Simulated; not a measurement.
# Lattice dynamics of BaCeO3 (Pm-3m), part 3 of 3

How does BaCeO3 (Pm-3m) vibrate, and is this structure a minimum?

DFT PBEsol+U, scalar-relativistic, plane waves, PAW.

So far. Step 3 (Relaxing to small forces for the phonons): The forces vanish by symmetry and the pressure is 0.008 GPa, within the tolerances set. The cell now holds 17.36 Å³/atom. Step 4 (Modes at Γ): Before it was imposed, the acoustic sum rule was missed by 2.9e-4 eV/Å² and the charge sum rule by 0.0034 e. Small misses are needed for a sound result but don't prove that mesh and cutoff are converged. The relaxed cell has a = 4.428 Å (conventional setting).

The database entry behind the starting cell is an old determination (1934), so it need not match the best structure at ambient conditions.

### 5. Phonons on a q mesh

Stability and thermal properties need the whole zone. Linear response on a 4×4×4 q mesh gives force constants as far as a supercell of that size would, and the tensors from the zone-centre run are typed in so that the long-range dipole term is interpolated apart.

The input, input.yaml:

```yaml
crystal:
  lattice:
    - [4.4276656135, 0.0, 0.0]
    - [0.0, 4.4276656135, 0.0]
    - [0.0, 0.0, 4.4276656135]
  atoms:
    - { symbol: Ba, position: [0.0, 0.0, 0.0] }
    - { symbol: Ce, position: [0.5, 0.5, 0.5] }
    - { symbol: O, position: [0.5, 0.5, 0.0] }
    - { symbol: O, position: [0.0, 0.5, 0.5] }
    - { symbol: O, position: [0.5, 0.0, 0.5] }
kpoints:
  mp_grid: { grid: [4, 4, 4] }
hamiltonian:
  xc: pbesol
  hubbard: { sites: [{ species: Ce, l: f, u_eff: 5.0 }] }
scf:
  occupations: { method: fixed }
  convergence: { dr2_threshold: 1.0e-10 }
output:
  eigenvalues: true
phonons:
  method: dfpt
  qmesh: [4, 4, 4]
  temperatures: { t_max: 1000, t_step: 50 }
  qpath:
    path:
      - [[0.0, 0.0, 0.0], [0.0, 0.5, 0.0], [0.5, 0.5, 0.0], [0.0, 0.0, 0.0], [0.5, 0.5, 0.5], [0.0, 0.5, 0.0]]
      - [[0.5, 0.5, 0.5], [0.5, 0.5, 0.0]]
    npoints: 10
  non_analytic_term:
    high_frequency_dielectric_tensor: [[5.0217, 0.0, 0.0], [0.0, 5.0217, 0.0], [0.0, 0.0, 5.0217]]
    born_effective_charges:
      - { species: Ba, tensor: [[2.7389, 0.0, 0.0], [0.0, 2.7389, 0.0], [0.0, 0.0, 2.7389]] }
      - { species: Ce, tensor: [[5.6118, 0.0, 0.0], [0.0, 5.6118, 0.0], [0.0, 0.0, 5.6118]] }
      - { species: O, tensor: [[-1.6895, 0.0, 0.0], [0.0, -1.6895, 0.0], [0.0, 0.0, -4.9716]] }
      - { species: O, tensor: [[-4.9716, 0.0, 0.0], [0.0, -1.6895, 0.0], [0.0, 0.0, -1.6895]] }
      - { species: O, tensor: [[-1.6895, 0.0, 0.0], [0.0, -4.9716, 0.0], [0.0, 0.0, -1.6895]] }
    source: "zone-centre run at this cell"
```

The run is started by

```bash
$ dft run input.yaml --threads 8 --pin off --max-ram 14336MiB --backend cpu --events-out ev --progress --plain --runs-dir out
```

Numbers of over 12 decimals in the logs are rounded to 6 here.

Log:

```text
[...]
Crystal: 5 atoms, lattice volume = 86.801 Å³
Basis set: ecut = 420 eV, 1743 PW (Γ), exchange–correlation on 60×60×60 points (8 copies of the dense FFT grid, shifted against one another)
Bands: 25, of which v1, the nominal top of the filled ones, is band 20 counted from 1 (19 counted from 0)
Symmetry: 48 space group operations
k-points: 10 of 64
[...]
SCF iter   1: F=—  HF=-14039.726533 eV  |F-HF|=—  |Δ(HF+E_count)|=         —  Δρ=1.43e-1  dr2=8.71e0  ethr=3.10e-3  ⟨swp⟩=5.4  Hψ=1205  notcnv=0  defer=22
[...]
SCF iter  14: F=-14036.045550 eV  HF=-14036.045550 eV  |F-HF|=3.64e-12  |Δ(HF+E_count)|=  2.91e-11  Δρ=5.82e-8  dr2=2.42e-12  ethr=1.00e-12  ⟨swp⟩=6.0  Hψ=1173  notcnv=0
SCF 1 converged in 14 iterations: F = -14036.045550 eV  dr2 = 2.42e-12
[...]
SCF converged after 14 iterations
Free energy (F): -14036.045550 eV
[...]
Internal energy: -14036.045550 eV  (E = F + TS)
E sigma→0 (E₀):  -14036.045550 eV
Fermi energy:    9.150916 eV
[...]
--- Band table (eV; the first three rows and the last of 10) ---
  k-point 0: bands = [... 16 lower, 7.9391, 9.1509, 9.1509, 9.1509, 12.4743, 12.6913, 12.6913, 12.6913, ... 1 higher]
  k-point 1: bands = [... 16 lower, 7.7415, 7.8888, 9.1007, 9.1007, 12.4415, 12.5158, 12.5158, 12.5674, ... 1 higher]
  k-point 2: bands = [... 16 lower, 7.5316, 7.5316, 9.0668, 9.0668, 12.3682, 12.4235, 12.4761, 12.4761, ... 1 higher]
  k-point 9: bands = [... 16 lower, 7.1296, 8.7916, 8.7916, 8.7916, 12.0321, 12.0321, 12.0321, 12.3858, ... 1 higher]
Occupation matrices written to <dir>
[...]
ASR residual: 6.925e-5 → 0.000e0 eV/Å²; symmetrization residual: 7.265e-8 eV/Å²
  ASR residual per site (eV/Å²): 1.69e-5 5.93e-5 6.92e-5 6.92e-5 6.92e-5
[...]
--- Phonons (arbitrary-q DFPT): 10 irreducible q on the 4×4×4 mesh ---
  q = [0.0000, 0.0000, 0.0000] (star 1, of the zone-centre solve; hermiticity 1.27e-8, symmetrization 1.42e-12): -90.85 -90.85 -90.85 -0.00 0.00 0.00 34.33 34.33 34.33 161.13 161.13 161.13 459.01 459.01 459.01
  q = [0.0000, 0.0000, 0.2500] (star 6, 9 solved perturbations in 168 linear systems a pass and spin channel, the states on 24 of 64 k-point pairs; hermiticity 4.53e-9, symmetrization 4.38e-13): -71.72 -71.72 25.23 25.23 78.04 79.57 91.24 91.24 123.25 156.82 156.82 270.30 458.15 458.15 653.27
[...]
sum rule: each row above includes the acoustic sum rule's correction from the zone centre's row sums; it moved no ω² by more than (1.08 cm⁻¹)²
  mesh force constants: q→R imaginary residual 1.40e-18; ASR residual 6.925e-5 → 0.000e0 eV/Å²; symmetrization residual 2.487e-14 eV/Å²
  interpolated dispersion: 63 rows × 15 modes
  density of states and harmonic sums: on the 16×16×16 q-mesh, interpolated from the force constants of a 4×4×4 supercell (with the dipole–dipole term of supplied tensors)
  largest difference from the sums on the solved wave vectors: F 1.10e-1 eV, S 1.39e-4 and C_V 3.26e-5 eV/K
  zero-point energy: 0.178826 eV/cell   skipped modes (ω ≤ 0): 593, of them read as no rigid motion or as one in doubt: 590 (3.618e0 modes/cell left out, lowest -173.09 cm⁻¹)   left out of the sums: 2.41e-1 of the cell's modes: C_V's classical limit lies that fraction below 3 k_B per atom; for a crystal, a wire or a layer, F and S can be off by more, and a phonons.interpolated_qmesh denser along its periods is the remedy for the sampling
```

Wall time 2.4 min (8 threads of AMD EPYC 7R43, shared host); peak memory 2 GiB; 16 min of CPU time.

This step gave:

* sum-rule residual before enforcement: 6.92e-5 eV/Å²
* lowest frequency on the path: -173.1 cm⁻¹
* highest frequency on the path or at a solved wavevector: 748.8 cm⁻¹
* lowest mode on the q mesh (acoustic modes at Γ apart): -173.1 cm⁻¹

Frequencies (cm⁻¹) solved at each irreducible wavevector; negative means imaginary. Frequencies by wavevector, by row:

```
q in reciprocal lattice units  star  mode 1  mode 2  mode 3  mode 4  mode 13  mode 14  mode 15
                        0 0 0     1   -90.8   -90.8   -90.8       0      459      459      459
                     0 0 0.25     6   -71.7   -71.7    25.2    25.2    458.1    458.1    653.3
                     0 0 -0.5     3   -44.1   -44.1    24.6    24.6    457.1    457.1    664.4
                  0 0.25 0.25    12  -110.6   -67.1   -49.3    43.9    442.9    457.2    679.9
                  0 0.25 -0.5    12  -123.1   -52.4   -49.4   -10.4    437.5    456.1      696
                  0 -0.5 -0.5     3  -160.2     -80     -80    40.8    426.9    454.9    718.2
               0.25 0.25 0.25     8  -114.5    -104    -104   -17.6    440.6    440.6    701.9
               0.25 0.25 -0.5    12  -133.6  -118.5  -101.7   -32.1      433    438.2    717.7
               0.25 -0.5 -0.5     6  -166.7  -130.8  -130.8   -27.4    423.3    433.6    734.7
               -0.5 -0.5 -0.5     1  -173.1  -173.1  -173.1   -31.9    419.7    419.7    748.8
```

Interpolated from a 4×4×4 q mesh, with the LO-TO term (at Γ the limit along the path; where Γ stands inside the path, tables give the limit on arrival). The phonon branches at the labelled points (cm⁻¹):

```
    point  branch 1  branch 2  branch 3  branch 4  branch 12  branch 13  branch 14  branch 15
        Γ       -91       -91         0         0        229        459        459        644
        X       -44       -44        25        25        307        457        457        664
        M      -160       -80       -80        41        299        427        455        718
        Γ       -91       -91         0         0        229        459        459        644
        R      -173      -173      -173       -32        265        420        420        749
        X       -44       -44        25        25        307        457        457        664
jump to R      -173      -173      -173       -32        265        420        420        749
        M      -160       -80       -80        41        299        427        455        718
```

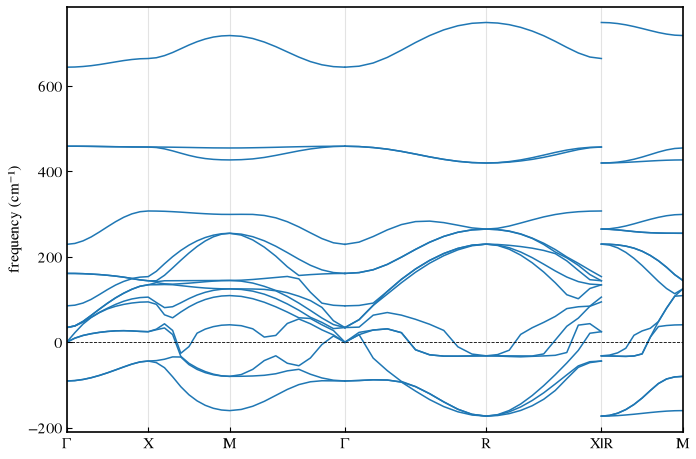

Phonon branches along the path.

The phonon density of states has structure finer than the step of the table below, so its rows give means over 50 cm⁻¹, whole bins alone (the curve runs from -175 to 755 cm⁻¹). Peaks (cm⁻¹: height): -75.0: 0.0373, -35.0: 0.0317, 35.0: 0.0338, 165.0: 0.0442, 295.0: 0.0402, 455.0: 0.0772, 715.0: 0.0151.

Tetrahedra on a 16×16×16 mesh, mean over bins of 10 cm-1. Interpolated from a 4×4×4 q mesh. The phonon density of states by wavenumber; means over each step:

```
wavenumber (cm⁻¹)  phonon density of states (1/cm⁻¹/cell)
             -150                                  0.0133
             -100                                  0.0249
              -50                                  0.0260
                0                                  0.0157
               50                                  0.0298
              100                                  0.0257
              150                                  0.0343
              200                                  0.0332
              250                                  0.0201
              300                                  0.0171
              350                                       0
              400                                 0.00305
              450                                  0.0370
              500                                       0
              550                                  3.0e-6
              600                                  1.0e-5
              650                                 0.00436
              700                                  0.0129
```

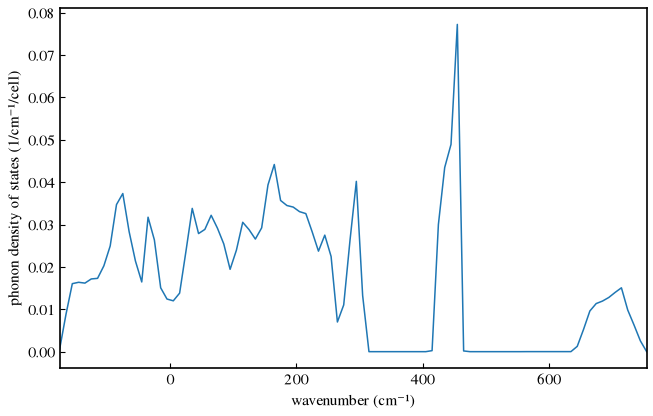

Phonon density of states against wavenumber.

The partial phonon density of states has structure finer than the step of the table below, so its rows give means over 100 cm⁻¹, whole bins alone (the curve runs from -182 to 780 cm⁻¹). Peaks (cm⁻¹: height): Ba -30.4: 0.0288, 36.2: 0.0215; Ce 169.2: 0.0200, 199.5: 0.0179, 296.2: 0.0074; O -115.1: 0.0198, -84.8: 0.0245, 169.2: 0.0218, 296.2: 0.0232, 453.5: 0.0549, 707.5: 0.0138.

Phonopy on the run's constants, 13x13x13 mesh, Gaussian sigma 6.9 cm-1. Interpolated from a 4×4×4 q mesh. Table of partial phonon density of states by wavenumber; means over each step; values in 1/cm⁻¹/cell:

```
wavenumber (cm⁻¹)       Ba       Ce        O
             -100  0.00612   3.1e-4   0.0166
                0   0.0144  0.00158  0.00560
              100  0.00670  0.00881   0.0124
              200  0.00230   0.0154   0.0148
              300   4.1e-4  0.00310  0.00873
              400   3.5e-6   2.6e-4   0.0126
              500   1.9e-6   2.9e-4  0.00685
              600   2.0e-6   1.7e-5   2.5e-4
              700   2.3e-5   1.9e-4  0.00944
```

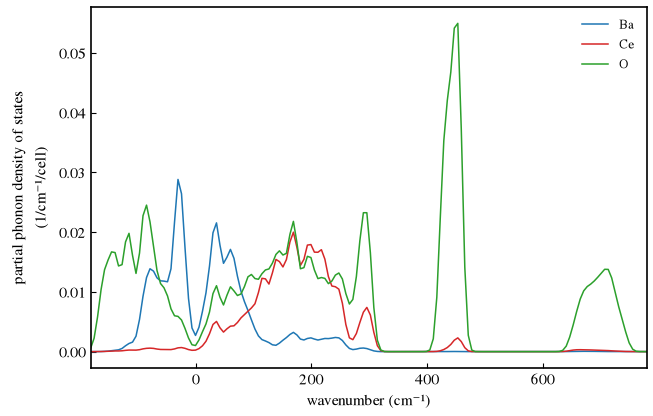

Partial phonon density of states against wavenumber.

Symmetry leaves 10 wavevectors to solve. The lowest mode among them, the acoustic zeros apart, lies at q = (-0.5, -0.5, -0.5) and is imaginary, 173.1i cm⁻¹, so the energy falls along it.

### 6. What came out

```yaml
space_group_after_relaxation_within_0p01_a: Pm-3m
volume_per_atom: 17.4 Å³
gap_on_the_k_mesh: 2.88 eV
highest_optical_mode_at_the_zone_centre_no_lo_to_term: 459 cm⁻¹
top_of_the_zone_centre_spectrum_with_the_field: 644 cm⁻¹
lowest_optical_zone_centre_mode: -90.8 cm⁻¹
mean_high_frequency_dielectric_constant: 5.02
largest_born_charge_third_of_the_trace: 5.61 e
lowest_mode_on_the_q_mesh_acoustic_modes_at_gamma_apart: -173 cm⁻¹
highest_frequency_on_the_path_or_at_a_solved_wavevector: 749 cm⁻¹
imaginary_modes_on_the_4x4x4_q_mesh: yes
```

What this shows: Modes are clearly imaginary (beyond 10i cm⁻¹) at 10 of the 10 irreducible wavevectors, most at q = (-0.5, -0.5, -0.5) (173.1i cm⁻¹), so this structure is not a minimum of the energy. Without the field, the optical modes at Γ span -91 to 459 cm⁻¹ (negative means imaginary). The highest mode in this list at Γ, 459.0 cm⁻¹, is mostly motion of O (95 % of the kinetic energy). With the macroscopic field of the longitudinal modes the top of the zone-centre spectrum lies at 644 cm⁻¹, against 459 cm⁻¹ without it. Among the real modes, the strongest infrared line is at 459 cm⁻¹. With the field response the log warns that the k mesh is coarse for the force constants too, so the frequencies may not be converged. Spin-orbit coupling is left out, which can matter for the heavy elements here. These are harmonic frequencies at zero temperature: anharmonic shifts, linewidths and thermal expansion are left out.

[Logs are printed without paths, hosts, clocks, repeated set-up lines and the standing remarks that a program may print on its own settings, such as how far it seeks lower states.]

[Hosts, paths, dates, database ids (printed as entryN), source tags and the programs' standing remarks are cut or masked in the printed files.]
